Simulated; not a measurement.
# Vibrational spectrum of crystalline ThTe

ThTe in the cubic space group Pm3̄m, a = 3.838 Å. Frequencies computed with PBE from force constants that density-functional perturbation theory gave on 3 × 3 × 3 wavevectors (a plane-wave cutoff of 1120 eV and 12 × 12 × 12 k-points). The density of states is smoothed a little.

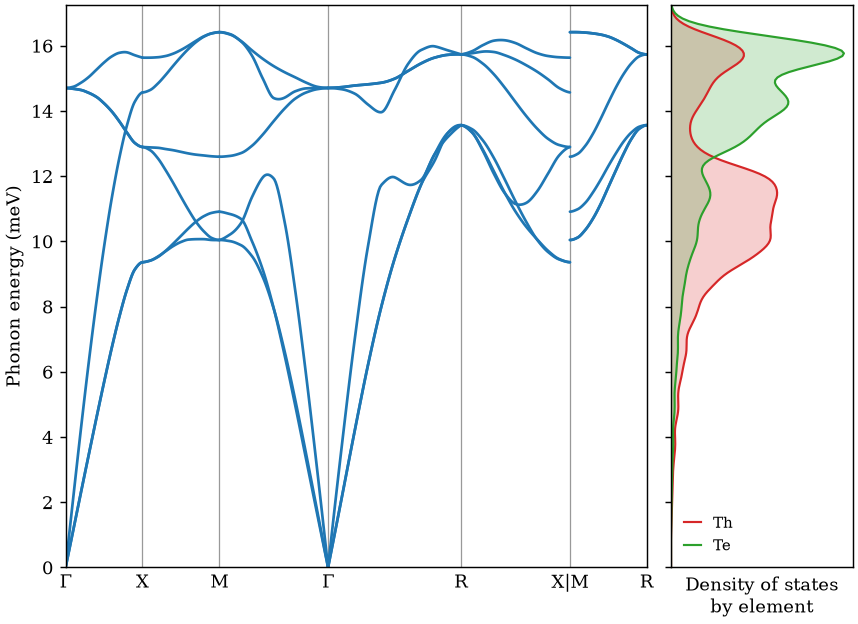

**Which of the acoustic branches coincide along a line from Γ?** Along Γ–X, for example, the two lowest branches coincide: they are the transverse acoustic pair, which reaches 9.4 meV at X.

**What do the slopes of the acoustic branches at Γ tell?** The slopes of the acoustic branches next to Γ give speeds of sound towards X of 2.1 km/s for the two transverse waves and 4.0 km/s for the longitudinal one.

**How many atoms does the primitive cell hold, judging by the number of branches?** Two: there are 6 branches, three for each atom.

**What is the highest frequency on the path, in meV and in THz?** 16.4 meV, which is 3.97 THz.

Measured cost: 22 s on 1 × NVIDIA GB200 (shared by up to 2 runs) with 18 threads of Arm Neoverse V2, shared host (DFPT phonons, PBE, ThTe, 2 atoms, k-mesh 12×12×12, cutoff 1120 eV, q-mesh 3×3×3).
